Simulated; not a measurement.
Single-point calculation, with input and output: Mo$_{32}$N$_{15}$O (charge +1) (part 1 of 3)

Mo$_{32}$N$_{15}$O (defect cell, 48 atoms in the cell, total charge +1), computed with DFT PBE, scalar-relativistic, plane waves, PAW, spin-polarised.

The structure derives from a Materials Project entry.

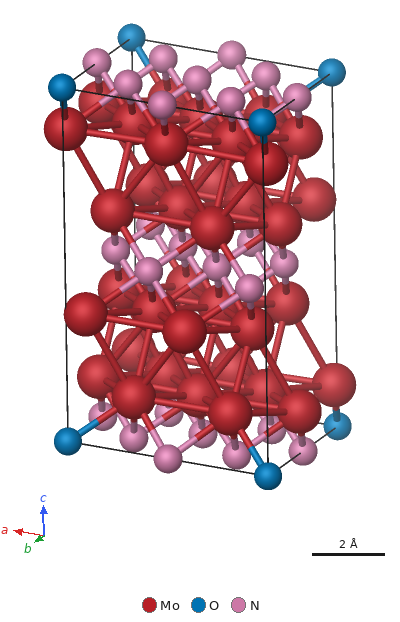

Figure 1. The structure as given in the input (ball-and-stick view of the cell of the calculation, seen at an oblique angle).

Input
```yaml
crystal:
  lattice:
    - [2.881562, 4.991013, 0.0]
    - [-8.644687, 4.991013, -1.0e-06]
    - [0.0, 1.663671, 10.004192]
  atoms:
    - { symbol: Mo, position: [0.9091842007, 0.9738803227, 0.3646494361] }
    - { symbol: Mo, position: [0.4160779329, 0.9730653054, 0.364013016] }
    - { symbol: Mo, position: [0.6555435979, 0.7215816831, 0.3643134241] }
    - { symbol: Mo, position: [0.5365421052, 0.8474573132, 0.8644477665] }
    - { symbol: Mo, position: [0.1652974489, 0.7246259108, 0.3624229623] }
    - { symbol: Mo, position: [0.0385579296, 0.8475315853, 0.8581234739], spin: 0.2 }
    - { symbol: Mo, position: [0.4137127177, 0.4730754665, 0.3649405626] }
    - { symbol: Mo, position: [0.2885392062, 0.5998777836, 0.8644249262] }
    - { symbol: Mo, position: [0.9129981703, 0.4736888178, 0.3631916898] }
    - { symbol: Mo, position: [0.7842284062, 0.5979950147, 0.8646725842] }
    - { symbol: Mo, position: [0.1638710912, 0.2253532064, 0.3635111609] }
    - { symbol: Mo, position: [0.0387859727, 0.3493495905, 0.8627402815] }
    - { symbol: Mo, position: [0.6617913989, 0.223342179, 0.3637615791] }
    - { symbol: Mo, position: [0.5352181004, 0.3469941361, 0.8661445126] }
    - { symbol: Mo, position: [0.7805360078, 0.0997471333, 0.8587992907], spin: 0.2 }
    - { symbol: Mo, position: [0.2986176338, 0.1004303808, 0.8599693353], spin: 0.2 }
    - { symbol: Mo, position: [0.7018200798, 0.8995587686, 0.1403344172], spin: 0.2 }
    - { symbol: Mo, position: [0.2197645716, 0.9001593767, 0.1416305104], spin: 0.2 }
    - { symbol: Mo, position: [0.4653858497, 0.6530147407, 0.1341366942] }
    - { symbol: Mo, position: [0.3386478762, 0.7765001281, 0.6366911924] }
    - { symbol: Mo, position: [0.9613762667, 0.6505887941, 0.1376992873] }
    - { symbol: Mo, position: [0.8363979142, 0.7745878035, 0.636812832] }
    - { symbol: Mo, position: [0.2158012602, 0.4019188652, 0.1356627833] }
    - { symbol: Mo, position: [0.086879875, 0.5261058176, 0.637227692] }
    - { symbol: Mo, position: [0.7113343655, 0.4000220412, 0.136041183] }
    - { symbol: Mo, position: [0.5864866034, 0.5268116731, 0.6354694293] }
    - { symbol: Mo, position: [0.9615413332, 0.1523213193, 0.1422069085], spin: 0.2 }
    - { symbol: Mo, position: [0.8345538335, 0.2751952813, 0.6379167361] }
    - { symbol: Mo, position: [0.4636874568, 0.1523849955, 0.1360289657] }
    - { symbol: Mo, position: [0.3444079287, 0.2781840944, 0.6361404754] }
    - { symbol: Mo, position: [0.5844404921, 0.0267922699, 0.6364007893] }
    - { symbol: Mo, position: [0.0908721327, 0.0258746678, 0.6357348375] }
    - { symbol: O, position: [0.0006237447, -0.0001112141, 0.0001542184], spin: 0.2 }
    - { symbol: "N", position: [0.5003046731, -7.0847e-06, 0.0001420179] }
    - { symbol: "N", position: [0.7573124577, 0.7525162693, -0.0009590412] }
    - { symbol: "N", position: [0.6264315571, 0.8737695078, 0.4996128504] }
    - { symbol: "N", position: [0.2434704675, 0.7525486054, 0.0010110832] }
    - { symbol: "N", position: [0.1228671205, 0.8736118351, 0.5009060149] }
    - { symbol: "N", position: [0.4999954795, 0.4999743586, 0.0002089346] }
    - { symbol: "N", position: [0.3714042901, 0.6245119296, 0.5015762935] }
    - { symbol: "N", position: [-5.56862e-05, 0.4999927844, 0.0002347728] }
    - { symbol: "N", position: [0.8774573923, 0.6247014672, 0.4998257727] }
    - { symbol: "N", position: [0.2430134832, 0.2473808237, 0.0013410012] }
    - { symbol: "N", position: [0.1225941623, 0.3751253386, 0.5005964361] }
    - { symbol: "N", position: [0.7567048806, 0.2474479908, -0.0006179096] }
    - { symbol: "N", position: [0.6284300386, 0.3753588805, 0.4989341793] }
    - { symbol: "N", position: [0.8777028692, 0.126205454, 0.4993988578] }
    - { symbol: "N", position: [0.3738217239, 0.1260459906, 0.5007888883] }
magnetization:
  spin_polarized: true
total_charge: 1
basis:
  ecutwfc: 420
  fft_grid_basis: typed
kpoints:
  mp_grid: { grid: [2, 1, 1] }
hamiltonian:
  xc: pbe
  pseudopotentials: { kind: paw }
scf:
  occupations: { method: gaussian, width: 0.05 }
output:
  forces: true
  stress: false
  eigenvalues: true
  bader: true
  write_density: true
  volumetric_format: npy
  populations: true
```

Hardware: 8 threads of Intel Xeon @ 2.50GHz (Skylake/Cascade Lake), 32 GiB of memory available, shared host.

Launch command:
```bash
dft run input.yaml --threads 8 --pin off --max-ram 16384MiB --backend cpu --events-out ev --progress --plain --runs-dir out
```

What the program printed
```
Engine: dft, x86_64-unknown-linux-gnu
Pseudopotentials: kind: paw
Pseudopotential: Mo, paw, valence charge 14, recommended cutoff 420 eV (normal), Mo.paw
Pseudopotential: O, paw, valence charge 6, recommended cutoff 420 eV (normal), O.paw
Pseudopotential: N, paw, valence charge 5, recommended cutoff 420 eV (normal), N.paw
Functional definition: PBE
  parameter kappa = 0.804
  parameter beta = 0.06672455060314922
  exchange = pbe_x(kappa = kappa, mu = beta*pi^2/3)
  correlation = pbe_c(beta = beta)
Crystal: 48 atoms, lattice volume = 575.518 Å³
Basis set: ecut = 420 eV, 11289 PW (Γ), exchange–correlation on 80×144×144 points (8 copies of the dense FFT grid, shifted against one another)
Bands: 318, of which v1, the nominal top of the filled ones, is band 264 counted from 1 (263 counted from 0)
Symmetry: 1 space group operations
Space group: P1 (ITA 1), of the structure as read, at distance tolerance 8.3e-5 Å
Magnetic group: BNS 1.1 (UNI 1), of the structure as read, at distance tolerance 8.3e-5 Å
k-points: 2
Non-local potential: Mo, projectors of the file, l = 0: 3, l = 1: 2, l = 2: 2, l = 3: 1
Non-local potential: O, projectors of the file, l = 0: 2, l = 1: 2, l = 2: 1
Non-local potential: N, projectors of the file, l = 0: 2, l = 1: 2, l = 2: 1
PAW form: soft (Blöchl's): semilocal exchange-correlation on the pseudo side does not see the compensation charge
PAW one-centre angular grid: Mo, 590 points (default); XC on 64 Gauss nodes
PAW one-centre angular grid: O, 110 points (default); XC on 64 Gauss nodes
PAW one-centre angular grid: N, 110 points (default); XC on 64 Gauss nodes
Initial density: superposition of atomic densities (chi_scale 0.1, normalization cell, long waves kept (reshape's long-wave potential 0.24 eV rms))
Starting moments: Σ|m| = 1.4 μB on 7 of 48 sites
Initial wavefunctions: pseudopotential atomic-orbital guess
Functional: x = pbe(κ = 0.804, μ = 0.2195149727645171), c = pbe(β = 0.06672455060314922)
SCF iter   1: F=—  HF=-164979.229895 eV  |F-HF|=—  |Δ(HF+E_count)|=         —  Δρ=6.07e-2 (↑6.07e-2 ↓5.86e-2)  dr2=1.14e2  dr2_m=5.95e-2  M=0.226 μB ∫|m|=0.391 μB  β_m=0.30  ethr=3.10e-3  ⟨swp⟩=6.5  Hψ=4270  notcnv=0  defer=34
Mixer restart at iter 1: flushing history
preconditioner: auto → Kerker (q_TF=auto, 2.689 Å⁻¹)  [metal: Δε(μ)=0.007 eV  Ē_g=7.507 eV  σ=0.050 eV  W_gap=0.08  n_scr=192 (ndim 8)  ℏωp=25.5 eV  f_vac=0.000  D(μ)=34.21/eV (n_scr^D=332)]
spin=Collinear: Kerker preconditioning applied to the charge; magnetization (m = ρ↑ − ρ↓) channel mixes plain (no charge-response kernel on spin).
SCF iter   2: F=—  HF=-164962.344795 eV  |F-HF|=—  |Δ(HF+E_count)|=    1.69e1  Δρ=3.72e-2 (↑3.72e-2 ↓3.55e-2)  dr2=5.27e1  dr2_m=3.40e-2  M=0.175 μB ∫|m|=0.317 μB  β_m=0.50  ethr=3.10e-3  ⟨swp⟩=2.0  Hψ=2055  notcnv=0  defer=167
preconditioner: auto → Resta (q_TF=auto, 2.689 Å⁻¹)  ε∞=13.5  [insulator: Δε(μ)=0.146 eV  Ē_g=7.210 eV  σ=0.050 eV  W_gap=0.57  n_scr=192 (ndim 8)  ℏωp=25.5 eV  f_vac=0.000  D(μ)=33.96/eV (n_scr^D=320)  ε∞_Penn≈13.5]
spin=Collinear: Resta preconditioning applied to the charge; magnetization (m = ρ↑ − ρ↓) channel mixes plain (no charge-response kernel on spin).
SCF iter   3: F=—  HF=-164950.911933 eV  |F-HF|=—  |Δ(HF+E_count)|=    1.14e1  Δρ=1.35e-2 (↑1.34e-2 ↓1.35e-2)  dr2=6.69e0  dr2_m=4.58e-3  M=0.070 μB ∫|m|=0.162 μB  β_m=0.63  ethr=3.10e-3  ⟨swp⟩=3.0  Hψ=2030  notcnv=0  defer=167
SCF iter   4: F=—  HF=-164950.658665 eV  |F-HF|=—  |Δ(HF+E_count)|=   2.53e-1  Δρ=6.90e-3 (↑6.86e-3 ↓6.90e-3)  dr2=5.31e0  dr2_m=2.79e-4  M=0.050 μB ∫|m|=0.086 μB  β_m=0.59  ethr=1.27e-3  ⟨swp⟩=2.5  Hψ=2058  notcnv=0  defer=168
SCF iter   5: F=—  HF=-164950.483769 eV  |F-HF|=—  |Δ(HF+E_count)|=   1.75e-1  Δρ=3.92e-3 (↑3.87e-3 ↓3.92e-3)  dr2=1.96e0  dr2_m=7.54e-5  M=0.021 μB ∫|m|=0.050 μB  β_m=0.58  ethr=1.01e-3  ⟨swp⟩=2.0  Hψ=1410  notcnv=0  defer=168
SCF iter   6: F=—  HF=-164950.434080 eV  |F-HF|=—  |Δ(HF+E_count)|=   4.97e-2  Δρ=1.84e-3 (↑1.83e-3 ↓1.84e-3)  dr2=3.30e-1  dr2_m=1.99e-5  M=0.022 μB ∫|m|=0.037 μB  β_m=0.56  ethr=3.72e-4  ⟨swp⟩=2.0  Hψ=1376  notcnv=0  defer=168
SCF iter   7: F=—  HF=-164950.419621 eV  |F-HF|=—  |Δ(HF+E_count)|=   1.45e-2  Δρ=7.22e-4 (↑7.22e-4 ↓7.21e-4)  dr2=2.51e-2  dr2_m=6.86e-6  M=0.018 μB ∫|m|=0.028 μB  β_m=0.60  ethr=6.24e-5  ⟨swp⟩=2.0  Hψ=1328  notcnv=0  defer=168
SCF iter   8: F=—  HF=-164950.419504 eV  |F-HF|=—  |Δ(HF+E_count)|=   1.17e-4  Δρ=3.55e-4 (↑3.55e-4 ↓3.50e-4)  dr2=5.24e-3  dr2_m=2.14e-6  M=0.014 μB ∫|m|=0.019 μB  β_m=0.62  ethr=4.76e-6  ⟨swp⟩=2.0  Hψ=1844  notcnv=0  defer=168
SCF iter   9: F=—  HF=-164950.419659 eV  |F-HF|=—  |Δ(HF+E_count)|=   1.54e-4  Δρ=2.01e-4 (↑1.98e-4 ↓2.01e-4)  dr2=2.43e-3  dr2_m=8.15e-7  M=0.011 μB ∫|m|=0.014 μB  β_m=0.55  ethr=9.93e-7  ⟨swp⟩=2.0  Hψ=1650  notcnv=0  defer=168
SCF iter  10: F=—  HF=-164950.419574 eV  |F-HF|=—  |Δ(HF+E_count)|=   8.42e-5  Δρ=8.40e-5 (↑8.40e-5 ↓8.37e-5)  dr2=2.16e-4  dr2_m=4.84e-7  M=0.009 μB ∫|m|=0.012 μB  β_m=0.55  ethr=4.60e-7  ⟨swp⟩=2.0  Hψ=1631  notcnv=0  defer=168
SCF iter  11: F=—  HF=-164950.419564 eV  |F-HF|=—  |Δ(HF+E_count)|=   1.02e-5  Δρ=3.70e-5 (↑3.60e-5 ↓3.70e-5)  dr2=3.04e-5  dr2_m=2.71e-7  M=0.007 μB ∫|m|=0.009 μB  β_m=0.64  ethr=4.08e-8  ⟨swp⟩=2.0  Hψ=1794  notcnv=0  defer=168
SCF iter  12: F=—  HF=-164950.419662 eV  |F-HF|=—  |Δ(HF+E_count)|=   9.78e-5  Δρ=2.41e-5 (↑2.32e-5 ↓2.41e-5)  dr2=2.78e-5  dr2_m=1.41e-7  M=0.006 μB ∫|m|=0.007 μB  β_m=0.57  ethr=5.76e-9  ⟨swp⟩=2.0  Hψ=1818  notcnv=0  defer=168
SCF iter  13: F=—  HF=-164950.419661 eV  |F-HF|=—  |Δ(HF+E_count)|=   8.94e-7  Δρ=7.87e-6 (↑7.87e-6 ↓7.55e-6)  dr2=1.53e-6  dr2_m=9.10e-8  M=0.005 μB ∫|m|=0.006 μB  β_m=0.60  ethr=5.26e-9  ⟨swp⟩=2.0  Hψ=1477  notcnv=0  defer=168
SCF iter  14: F=—  HF=-164950.419661 eV  |F-HF|=—  |Δ(HF+E_count)|=   1.16e-7  Δρ=4.76e-6 (↑4.42e-6 ↓4.76e-6)  dr2=5.07e-7  dr2_m=5.65e-8  M=0.004 μB ∫|m|=0.004 μB  β_m=0.74  ethr=2.90e-10  ⟨swp⟩=2.0  Hψ=1738  notcnv=0  defer=168
SCF iter  15: F=—  HF=-164950.419661 eV  |F-HF|=—  |Δ(HF+E_count)|=   8.99e-8  Δρ=3.91e-6 (↑3.91e-6 ↓3.70e-6)  dr2=9.75e-7  dr2_m=3.38e-8  M=0.003 μB ∫|m|=0.003 μB  β_m=0.71  ethr=9.61e-11  ⟨swp⟩=2.0  Hψ=1581  notcnv=0  defer=168
SCF iter  16: F=—  HF=-164950.419661 eV  |F-HF|=—  |Δ(HF+E_count)|=   1.25e-8  Δρ=2.72e-6 (↑2.72e-6 ↓2.39e-6)  dr2=1.84e-7  dr2_m=1.96e-8  M=0.002 μB ∫|m|=0.003 μB  β_m=0.74  ethr=9.61e-11  ⟨swp⟩=2.0  Hψ=1420  notcnv=0  defer=168
SCF iter  17: F=—  HF=-164950.419661 eV  |F-HF|=—  |Δ(HF+E_count)|=   2.26e-8  Δρ=2.21e-6 (↑1.92e-6 ↓2.21e-6)  dr2=2.89e-7  dr2_m=1.08e-8  M=0.002 μB ∫|m|=0.002 μB  β_m=0.64  ethr=3.48e-11  ⟨swp⟩=2.0  Hψ=1745  notcnv=0  defer=168
SCF iter  18: F=—  HF=-164950.419661 eV  |F-HF|=—  |Δ(HF+E_count)|=   4.60e-9  Δρ=1.21e-6 (↑1.21e-6 ↓1.19e-6)  dr2=3.02e-8  dr2_m=5.45e-9  M=0.001 μB ∫|m|=0.001 μB  β_m=0.67  ethr=3.48e-11  ⟨swp⟩=2.0  Hψ=1364  notcnv=0  defer=168
SCF iter  19: F=—  HF=-164950.419661 eV  |F-HF|=—  |Δ(HF+E_count)|=   8.06e-9  Δρ=8.07e-7 (↑7.80e-7 ↓8.07e-7)  dr2=1.39e-8  dr2_m=2.31e-9  M=0.001 μB ∫|m|=0.001 μB  β_m=0.71  ethr=5.72e-12  ⟨swp⟩=2.0  Hψ=1711  notcnv=0  defer=168
SCF iter  20: F=—  HF=-164950.419661 eV  |F-HF|=—  |Δ(HF+E_count)|=   4.86e-9  Δρ=5.69e-7 (↑4.97e-7 ↓5.69e-7)  dr2=1.43e-8  dr2_m=5.60e-10  M=0.000 μB ∫|m|=0.000 μB  β_m=0.62  ethr=2.63e-12  ⟨swp⟩=9.5  Hψ=5039  notcnv=0
SCF iter  21: F=-164950.419661 eV  HF=-164950.419661 eV  |F-HF|=3.58e-9  |Δ(HF+E_count)|=  7.86e-10  Δρ=3.06e-7 (↑3.06e-7 ↓2.93e-7)  dr2=4.00e-9  dr2_m=1.49e-10  M=0.000 μB ∫|m|=0.000 μB  ethr=2.63e-12  ⟨swp⟩=2.0  Hψ=2344  notcnv=0
SCF 1 converged in 21 iterations: F = -164950.419661 eV  dr2 = 4.00e-9
  greatest PAW one-centre occupation: 0.998 electrons in one spin orbital (limit 2), on the Mo atom at site 16 (counted from 0), in its partial waves of l = 0
```

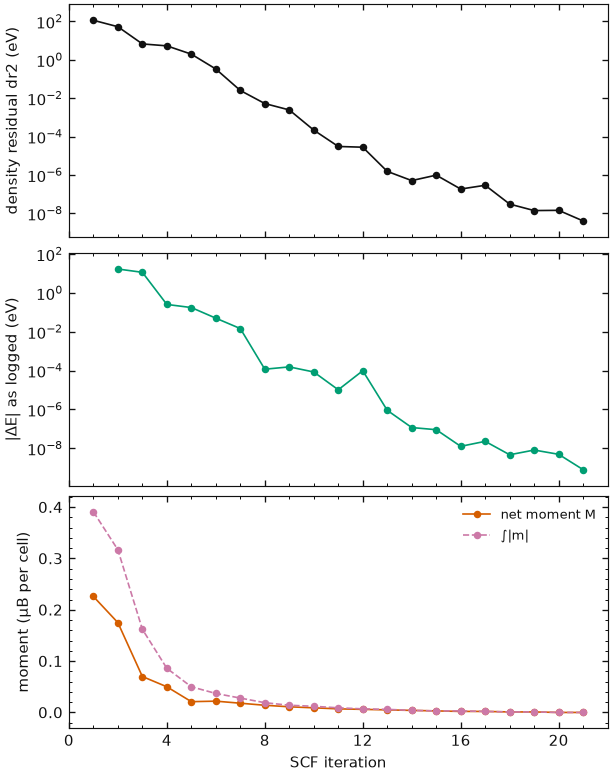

Figure 2. Convergence of the self-consistent field: density residual dr2, size of the energy change and magnetic moment against the SCF iteration. The residual falls almost steadily, with no more than small rises. The net moment goes from 0.2 to 0.0 μB per cell, and ∫|m| falls to zero.

```
WARN: the starting moments were not kept: the SCF closed with an absolute magnetisation of 2.4e-4 μB, where they sum to 1.4 μB in size (7 sites). That is at most 0.1 of that sum. Measured as dr2_m measures the in/out step, that magnetisation stands 1.0e-9 eV from none, at or under the dr2_threshold of 1.0e-7 eV: it is no larger than a step whose dr2_m would equal this threshold. The system may hold no moment; this SCF shows only that its start led to no more than that. To try another start: raise the starting moments (crystal.atoms[].spin, magnetization.per_species, magnetization.initial_magnetization, or on a non-collinear deck that types none of these the spinor_matrix: blocks that start its atoms; where the total moment is fixed, keep their sum and leave initial_magnetization as it is; typed ones take the place of any that the run laid by itself, positive ones on a crystal's lanthanoids without a Hubbard term where scf.initial_density.shell_occupations: [] is typed) or, if the notice of its spin-set hold's release reads "site moments contracting" or "site moments show no strong build", lengthen the hold (scf.mixing.spin_hold: { on: { confirm: 4 } }). Each may lead to a state that holds a moment. A second SCF, from the converged charge density, with the starting moments and any scf.initial_density.shell_occupations laid on it anew, would have followed, and was not run: the deck does not ask for one (magnetization.retry_lost_moments is false, the default). To let it run, set magnetization.retry_lost_moments: true and run the deck again, where that key's refused combinations let it; where memory then withholds it, that run's warning says so.
SCF converged after 21 iterations
Magnetization: 0.0002 μB (264.0001 up, 263.9999 down)
Absolute magnetization: 0.0002 μB (∫|ρ↑−ρ↓|, with the PAW one-centre terms)
Spin contamination: 0.0000 ħ² per cell (⟨S²⟩ above its minimum at these occupations)
Per-site moments (μB) at R_I (Å): [(4.4690707397822035e-6, 0.8733722732215012), (2.559295231483984e-6, 0.8815175098243043), (1.3458901430389955e-6, 0.8745852750683547), (2.1579112750330043e-6, 0.8767774861387653), (6.98297066449089e-6, 0.87397438128251), (4.34849481920436e-6, 0.8899211953073954), (1.1475240368803454e-5, 0.8762403623407522), (7.220219884096451e-6, 0.8801609524088282), (-2.4581422253982897e-6, 0.8746926946774436), (2.700690752153993e-7, 0.8793975776126847), (4.863292433224411e-6, 0.8722713994524158), (5.795976502150204e-6, 0.876109512910847), (-1.9169026534908112e-7, 0.8736041565187457), (2.834749581446345e-6, 0.8734728579754947), (2.85944241724285e-6, 0.8764515881071132), (2.8768631059997604e-6, 0.8774158689702137), (2.339884161435892e-6, 0.8774517625317162), (2.563279297602185e-6, 0.8762931773973828), (3.3153089393271586e-6, 0.8732659182201687), (1.4555199894755326e-7, 0.8733493353559206), (6.729592143033531e-6, 0.8758661007086087), (4.978375526638584e-6, 0.8723322803942318), (-5.320986218263982e-7, 0.8793046792568286), (-2.5646222877220783e-6, 0.8745848229613733), (8.793853018165716e-6, 0.8800873694257944), (1.3359961340087858e-5, 0.8759811654334265), (4.117718774597148e-6, 0.8898452218116154), (6.705699392821127e-6, 0.874127031291983), (1.9368558730279482e-6, 0.8768873304967991), (1.6349477358451157e-6, 0.8745704341587842), (1.9609054367949844e-6, 0.8816719768783756), (4.300036686998207e-6, 0.8733979369307437), (9.292258676600187e-7, 0.8947936154628868), (4.29306232156699e-7, 0.8767774861387653), (2.2538589461963424e-7, 0.8774517625317162), (4.799431780068906e-7, 0.8745852750683547), (9.950640964429464e-9, 0.8762931773973828), (1.8580783622120226e-7, 0.8733979369307437), (1.4581584611974874e-7, 0.8732659182201687), (-9.533524492525366e-8, 0.8733493353559206), (-3.2017244027623555e-7, 0.8758661007086087), (1.38315339406769e-7, 0.8723322803942318), (3.793435798478041e-7, 0.8774158689702137), (2.4289025876300856e-7, 0.8722713994524158), (-2.1036289869172625e-8, 0.8764515881071132), (-1.1060759035688205e-7, 0.8736041565187457), (2.1954758428957e-7, 0.8733722732215012), (4.4977069570094456e-7, 0.8745704341587842)]
Free energy (F): -164950.419661 eV
Harris-Foulkes:  -164950.419661 eV  (|F-HF|=3.58e-9)
Internal energy: -164950.384376 eV  (E = F + TS)
E sigma→0 (E₀):  -164950.402018 eV
Entropy (-TS):   -0.035286 eV (-0.735 meV/atom)
Fermi energy:    20.695675 eV
--- Per-component energies (eV) ---
  E_band       = -1245.871814
  E_kinetic    = 16248.853933
  E_local      = -26810.796953  (includes V_loc(G=0)·N_el)
  E_nonlocal   = 5280.781979
  E_hartree    = 8757.980220
  E_xc         = -6845.563995
  E_vxc        = -8569.184074  (∫ρ·V_xc dr)
  E_paw        = -104496.203529  (= ΣΔE_a)
  E_vpaw       = -4911.492639  (= ΣTr[D̂ρ^β])
  E_aug_tail   = 0.004934  (compensation charges beyond the density's cutoff)
  E_ewald      = -57085.440966
  E_smearing   = -0.035286  (= −TS)
  E_closure    = 0.000000  (closes the sum)
  E_deformation_potential = 28.057996  (in the stress; not in F)
  Σ components = -164950.419661   (vs F -164950.419661, Δ=0.00e0)
```

Time and hardware: the run behind this (48 atoms in its input) needed 1.9 min (wall time) on 8 threads of Intel Xeon Platinum 8259CL (Skylake/Cascade Lake). The machine was shared with other jobs. The program was a development build.
